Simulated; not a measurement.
# NaCl: which phonons feel the volume

NaCl in the cubic space group Fm3̄m, with a = 5.602 Å. Phonons computed with PBEsol by density-functional perturbation theory on 4 × 4 × 4 wavevectors (a plane-wave cutoff of 420 eV and 8 × 8 × 8 k-points).

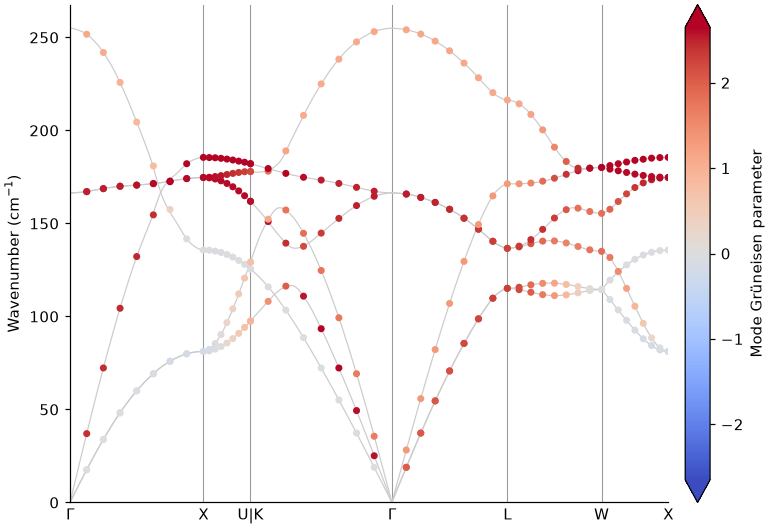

The Grüneisen parameter of a mode, −d ln ω / d ln V, tells how its frequency responds to a change of volume; here it comes from phonons at 98.5 and 101.5 % of the volume. Apart from Γ itself it runs on this path from −0.18 (at X, 81.2 cm⁻¹) to 2.65 (between X and U, about 37 % of the way from X, 185 cm⁻¹). 19 % of the points are negative: these modes stiffen as the crystal expands, and where they dominate, at low temperature, they can make it contract on heating.

Cost of the run (DFPT phonons, PBEsol, NaCl, 2 atoms, k-mesh 8×8×8, cutoff 420 eV, q-mesh 4×4×4): 70 s of wall time on 4 threads of Arm Neoverse V1, shared host.
